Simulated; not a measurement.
**Single-point calculation of YbAgBi**

The run: single-point calculation of YbAgBi (P6₃mc, 6 atoms in the cell). Method and program: DFT PBEsol, scalar-relativistic, plane waves, PAW, no spin polarisation.

The structure derives from a Materials Project entry. Figures and captions count atoms from 1; the log counts them from 0 in places.

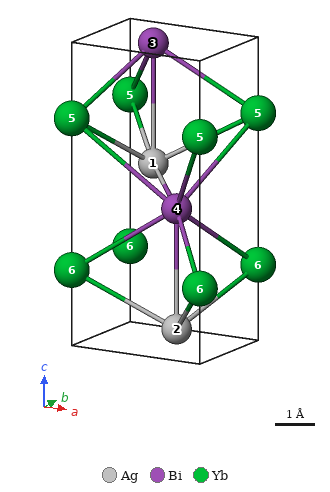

The input geometry (ball-and-stick view of the cell of the calculation, seen slightly off an axis; atoms are numbered from 1 in the order of the input). An atom can appear more than once, as a periodic image.

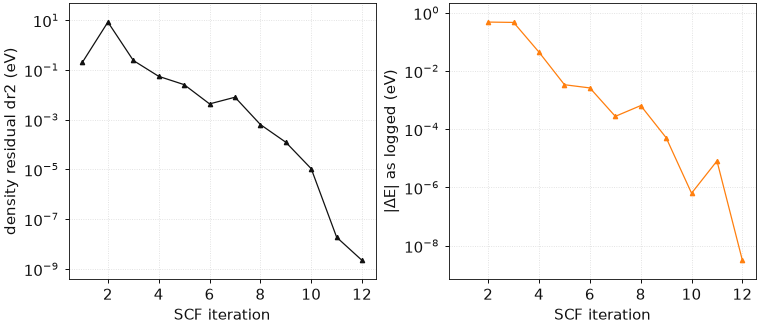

Convergence of the self-consistent field: density residual dr2 and size of the energy change against the SCF iteration. The residual comes down, with one marked jump up, by a factor of about 40, at step 2.

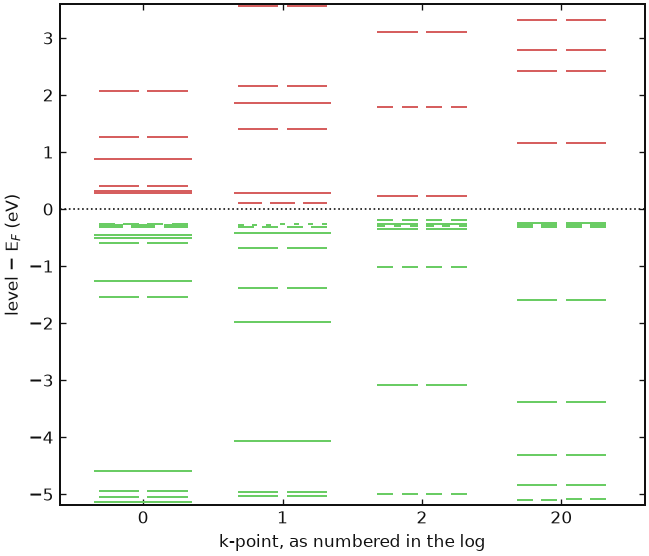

Kohn–Sham levels near the Fermi level (dotted) at the few k-points that the log prints; levels within 0.02 eV of each other stand side by side. The system is metallic on the full mesh.

The input and output of the run follow.

**Input file**
```yaml
crystal:
  lattice:
    - [4.89435064, 0.0, 0.0]
    - [-2.44717532, 4.23863199, 0.0]
    - [0.0, 0.0, 7.84732128]
  atoms:
    - { symbol: Ag, position: [0.3333333333, 0.6666666667, 0.568854] }
    - { symbol: Ag, position: [0.6666666667, 0.3333333333, 0.068854] }
    - { symbol: Bi, position: [0.3333333333, 0.6666666667, 0.965959] }
    - { symbol: Bi, position: [0.6666666667, 0.3333333333, 0.465959] }
    - { symbol: Yb, position: [0.0, 0.0, 0.749187] }
    - { symbol: Yb, position: [0.0, 0.0, 0.249187] }
basis:
  ecutwfc: 420
kpoints:
  mp_grid: { grid: [6, 6, 4] }
hamiltonian:
  xc: pbesol
scf:
  occupations: { method: gaussian, width: 0.1 }
output:
  forces: true
  stress: true
  eigenvalues: true
```

Launched with:
```bash
dft run input.yaml --threads 8 --pin off --max-ram 14336MiB --backend cpu --events-out ev --progress --plain --runs-dir out
```

**Log**
```
Engine: dft, aarch64-unknown-linux-gnu
Pseudopotentials: kind: paw
Pseudopotential: Ag, paw, valence charge 19, recommended cutoff 420 eV (normal), Ag.paw
Pseudopotential: Bi, paw, valence charge 15, recommended cutoff 420 eV (normal), Bi.paw
Pseudopotential: Yb, paw, valence charge 24, recommended cutoff 420 eV (normal), Yb.paw
Functional definition: PBEsol
  exchange = pbesol_x
  correlation = pbesol_c
Crystal: 6 atoms, lattice volume = 162.795 Å³
Basis set: ecut = 420 eV, 3141 PW (Γ), exchange–correlation on 72×72×108 points (8 copies of the dense FFT grid, shifted against one another)
Bands: 70, of which v1, the nominal top of the filled ones, is band 58 counted from 1 (57 counted from 0)
Symmetry: 12 space group operations
Space group: P63mc (ITA 186), of the structure as read, at distance tolerance 5.5e-5 Å
k-points: 21 of 144 (time reversal used)
Non-local potential: Ag, projectors of the file, l = 0: 3, l = 1: 2, l = 2: 2, l = 3: 1
Non-local potential: Bi, projectors of the file, l = 0: 2, l = 1: 2, l = 2: 2, l = 3: 2
Non-local potential: Yb, projectors of the file, l = 0: 3, l = 1: 2, l = 2: 2, l = 3: 3
PAW form: soft (Blöchl's): semilocal exchange-correlation on the pseudo side does not see the compensation charge
PAW frozen core: Ag, regenerated for the run's functional, and the local potential with it (the file was generated under x = pbe(κ = 0.804, μ = 0.2195149727645171), c = pbe(β = 0.06672455060314922))
PAW frozen core: Bi, regenerated for the run's functional, and the local potential with it (the file was generated under x = pbe(κ = 0.804, μ = 0.2195149727645171), c = pbe(β = 0.06672455060314922))
PAW frozen core: Yb, regenerated for the run's functional, and the local potential with it (the file was generated under x = pbe(κ = 0.804, μ = 0.2195149727645171), c = pbe(β = 0.06672455060314922))
PAW one-centre angular grid: Ag, 590 points (default); XC on 64 Gauss nodes
PAW one-centre angular grid: Bi, 590 points (default); XC on 64 Gauss nodes
PAW one-centre angular grid: Yb, 590 points (default); XC on 64 Gauss nodes
Initial density: superposition of atomic densities (neutral atoms: chi_scale 0, normalization atom), corrected by the library's trained network
Initial wavefunctions: pseudopotential atomic-orbital guess
Functional: x = pbesol(κ = 0.804, μ = 0.12345679012345678), c = pbesol(β = 0.046)
SCF iter   1: F=—  HF=-66884.592221 eV  |F-HF|=—  |Δ(HF+E_count)|=         —  Δρ=1.07e-2  dr2=2.04e-1  ethr=1.77e-3  ⟨swp⟩=6.8  Hψ=6365  notcnv=0  defer=4
preconditioner: auto → LDOS  [insulator: Δε(μ)=0.205 eV  Ē_g=12.551 eV  σ=0.100 eV  W_gap=0.82  n_scr=42 (ndim 8)  ℏωp=28.5 eV  f_vac=0.017  D(μ)=1.16/eV (n_scr^D=2)  ε∞_Penn≈6.2  β→1.0]
SCF iter   2: F=—  HF=-66885.066912 eV  |F-HF|=—  |Δ(HF+E_count)|=   4.75e-1  Δρ=7.35e-2  dr2=8.36e0  ethr=1.76e-4  ⟨swp⟩=3.2  Hψ=3481  notcnv=0  defer=96
SCF iter   3: F=—  HF=-66884.604914 eV  |F-HF|=—  |Δ(HF+E_count)|=   4.62e-1  Δρ=1.33e-2  dr2=2.39e-1  ethr=1.76e-4  ⟨swp⟩=3.0  Hψ=3362  notcnv=0  defer=50
SCF iter   4: F=—  HF=-66884.561078 eV  |F-HF|=—  |Δ(HF+E_count)|=   4.38e-2  Δρ=5.97e-3  dr2=5.49e-2  ethr=1.76e-4  ⟨swp⟩=2.0  Hψ=2340  notcnv=0  defer=10
automatic band count: iteration 4 solves 69 bands in place of 70: the levels show a gap, and the empty bands left out lie too high to hold charge; the band table lists the bands solved (type scf.n_extra_bands for more)
SCF iter   5: F=—  HF=-66884.557728 eV  |F-HF|=—  |Δ(HF+E_count)|=   3.35e-3  Δρ=4.03e-3  dr2=2.55e-2  ethr=4.73e-5  ⟨swp⟩=2.0  Hψ=1459  notcnv=0  defer=8
automatic band count: iteration 5 solves 68 bands in place of 69: the levels show a gap, and the empty bands left out lie too high to hold charge; the band table lists the bands solved (type scf.n_extra_bands for more)
SCF iter   6: F=—  HF=-66884.555126 eV  |F-HF|=—  |Δ(HF+E_count)|=   2.60e-3  Δρ=1.63e-3  dr2=4.29e-3  ethr=2.20e-5  ⟨swp⟩=1.7  Hψ=1443  notcnv=0  defer=8
SCF iter   7: F=—  HF=-66884.555401 eV  |F-HF|=—  |Δ(HF+E_count)|=   2.75e-4  Δρ=2.22e-3  dr2=7.95e-3  ethr=3.70e-6  ⟨swp⟩=2.0  Hψ=2535  notcnv=0  defer=8
SCF iter   8: F=—  HF=-66884.554757 eV  |F-HF|=—  |Δ(HF+E_count)|=   6.44e-4  Δρ=6.19e-4  dr2=6.33e-4  ethr=3.70e-6  ⟨swp⟩=1.1  Hψ=1377  notcnv=0  defer=8
SCF iter   9: F=—  HF=-66884.554707 eV  |F-HF|=—  |Δ(HF+E_count)|=   5.08e-5  Δρ=2.81e-4  dr2=1.23e-4  ethr=5.45e-7  ⟨swp⟩=1.8  Hψ=1486  notcnv=0  defer=8
SCF iter  10: F=—  HF=-66884.554706 eV  |F-HF|=—  |Δ(HF+E_count)|=   6.30e-7  Δρ=8.31e-5  dr2=1.06e-5  ethr=1.06e-7  ⟨swp⟩=2.0  Hψ=2448  notcnv=0  defer=8
SCF iter  11: F=—  HF=-66884.554698 eV  |F-HF|=—  |Δ(HF+E_count)|=   8.08e-6  Δρ=4.07e-6  dr2=1.86e-8  ethr=8.62e-11  ⟨swp⟩=11.7  Hψ=10022  notcnv=0
SCF iter  12: F=-66884.554698 eV  HF=-66884.554698 eV  |F-HF|=3.62e-9  |Δ(HF+E_count)|=   3.10e-9  Δρ=1.28e-6  dr2=2.18e-9  ethr=1.60e-11  ⟨swp⟩=2.9  Hψ=5282  notcnv=0
SCF 1 converged in 12 iterations: F = -66884.554698 eV  dr2 = 2.18e-9
  greatest PAW one-centre occupation: 1.001 electrons in one spin orbital (limit 2), on the Ag atom at site 1 (counted from 0), in its partial waves of l = 0
SCF converged after 12 iterations
Free energy (F): -66884.554698 eV
Harris-Foulkes:  -66884.554698 eV  (|F-HF|=3.62e-9)
Internal energy: -66884.544538 eV  (E = F + TS)
E sigma→0 (E₀):  -66884.549618 eV
Entropy (-TS):   -0.010159 eV (-1.693 meV/atom)
Fermi energy:    12.920057 eV
--- Per-component energies (eV) ---
  E_band       = -679.704033
  E_kinetic    = 2368.212367
  E_local      = -20617.785267  (includes V_loc(G=0)·N_el)
  E_nonlocal   = 2404.489636
  E_hartree    = 8751.198185
  E_xc         = -989.017685
  E_vxc        = -1159.092151  (∫ρ·V_xc dr)
  E_paw        = -43168.926661  (= ΣΔE_a)
  E_vpaw       = -1177.927540  (= ΣTr[D̂ρ^β])
  E_aug_tail   = -0.000345  (compensation charges beyond the density's cutoff)
  E_ewald      = -15635.798139
  E_core_change = 3.083371  (= ΣΔE_core)
  E_smearing   = -0.010159  (= −TS)
  E_closure    = -0.000000  (closes the sum)
  Σ components = -66884.554698   (vs F -66884.554698, Δ=0.00e0)
--- Forces (eV/Å), atoms counted from 1 ---
  atom   1  Ag     0.00000000     0.00000000     0.00616081
  atom   2  Ag     0.00000000    -0.00000000     0.00616081
  atom   3  Bi     0.00000000     0.00000000     0.04060400
  atom   4  Bi     0.00000000    -0.00000000     0.04060400
  atom   5  Yb     0.00000000     0.00000000    -0.04676611
  atom   6  Yb    -0.00000000    -0.00000000    -0.04676611
  max |Σ_I F_I| component: 2.62e-6 eV/Å
--- Stress (GPa, compression-positive) ---
       -3.569387       0.000000      -0.000000
        0.000000      -3.569387       0.000000
       -0.000000       0.000000      -3.862565
  P = ⅓ Tr σ = -3.6671 GPa (-36.671 kbar)
--- Band table (eV; the first three rows and the last of 21) ---
  k-point 0: bands = ["-79.6043", "-79.6043", "-43.1260", "-43.1260", "-43.1260", "-43.1260", "-43.0633", "-43.0632", "-38.7134", "-38.7109", "-11.2126", "-11.1394", "-11.1394", "-11.1282", "-11.1282", "-11.0986", "-9.7420", "-9.7420", "-9.7411", "-9.7411", "-9.7261", "-9.7248", "-9.7248", "-9.7238", "-9.7192", "-9.7192", "1.2047", "1.8483", "7.4200", "7.4200", "7.4520", "7.4520", "7.6529", "7.7844", "7.8732", "7.8732", "7.9816", "7.9816", "8.3320", "11.3800", "11.3800", "11.6535", "12.3169", "12.3169", "12.4132", "12.4572", "12.5975", "12.6032", "12.6032", "12.6334", "12.6353", "12.6353", "12.6560", "12.6560", "12.6586", "12.6606", "13.2062", "13.2363", "13.3185", "13.3185", "13.7959", "14.1771", "14.1771", "14.9925", "14.9925", "16.6411", "16.6411", "17.0951"]
  k-point 1: bands = ["-79.6043", "-79.6043", "-43.1260", "-43.1260", "-43.1260", "-43.1260", "-43.0633", "-43.0632", "-38.7130", "-38.7112", "-11.1961", "-11.1377", "-11.1377", "-11.1298", "-11.1298", "-11.1155", "-9.7415", "-9.7415", "-9.7407", "-9.7407", "-9.7258", "-9.7245", "-9.7245", "-9.7241", "-9.7205", "-9.7205", "1.2893", "1.7428", "7.4256", "7.4256", "7.4482", "7.4482", "7.6184", "7.6220", "7.8857", "7.8857", "7.9620", "7.9620", "8.8544", "10.9438", "11.5276", "11.5276", "12.2291", "12.2291", "12.4957", "12.6011", "12.6026", "12.6088", "12.6088", "12.6435", "12.6435", "12.6488", "12.6539", "12.6539", "12.6589", "12.6603", "13.0211", "13.0211", "13.0275", "13.2067", "14.3215", "14.3215", "14.7756", "15.0857", "15.0857", "16.4721", "16.4721", "16.5638"]
  k-point 2: bands = ["-79.6043", "-79.6043", "-43.1260", "-43.1260", "-43.1260", "-43.1260", "-43.0633", "-43.0633", "-38.7121", "-38.7121", "-11.1561", "-11.1561", "-11.1338", "-11.1338", "-11.1338", "-11.1338", "-9.7407", "-9.7407", "-9.7407", "-9.7407", "-9.7249", "-9.7249", "-9.7229", "-9.7229", "-9.7229", "-9.7229", "1.5058", "1.5058", "7.4378", "7.4378", "7.4378", "7.4378", "7.5663", "7.5663", "7.9203", "7.9203", "7.9203", "7.9203", "9.8414", "9.8414", "11.8992", "11.8992", "11.8992", "11.8992", "12.5770", "12.5770", "12.6246", "12.6246", "12.6246", "12.6246", "12.6278", "12.6278", "12.6596", "12.6596", "12.7341", "12.7341", "12.7341", "12.7341", "13.1489", "13.1489", "14.7100", "14.7100", "14.7100", "14.7100", "16.0201", "16.0201", "16.7949", "16.7949"]
  k-point 20: bands = ["-79.6043", "-79.6043", "-43.1261", "-43.1261", "-43.1261", "-43.1261", "-43.0632", "-43.0632", "-38.7120", "-38.7120", "-11.1578", "-11.1578", "-11.1439", "-11.1439", "-11.1356", "-11.1356", "-9.7445", "-9.7445", "-9.7441", "-9.7441", "-9.7247", "-9.7247", "-9.7220", "-9.7220", "-9.7191", "-9.7191", "1.9124", "1.9124", "7.6123", "7.6123", "7.6563", "7.6563", "7.8226", "7.8226", "7.8343", "7.8343", "8.0766", "8.0766", "8.6143", "8.6143", "9.5451", "9.5451", "11.3226", "11.3226", "12.6011", "12.6011", "12.6127", "12.6127", "12.6212", "12.6212", "12.6364", "12.6364", "12.6448", "12.6448", "12.6578", "12.6578", "12.6682", "12.6682", "14.0708", "14.0708", "15.3495", "15.3495", "15.7087", "15.7087", "16.2274", "16.2274", "16.9048", "16.9048"]
```

**Results in brief**

| quantity | value |
| --- | --- |
| outcome | converged |
| space group (tolerance 0.01 Å) | P6₃mc (186) |
| electrons treated | 116 |
| free energy | −66884.5547 eV |
| Fermi energy | 12.920 eV |
| gap on the k-point mesh | none (metallic) |
| pressure | −3.67 GPa |
| largest force (length of the vector) | 0.047 eV/Å |
| hardware | 8 threads of Arm Neoverse V2, 24 GiB of memory available, shared host |
| wall time | 4.4 s (CPU time 32 s) |
| peak memory | 0.85 GiB |

Spin–orbit coupling is left out, which matters for Bi.
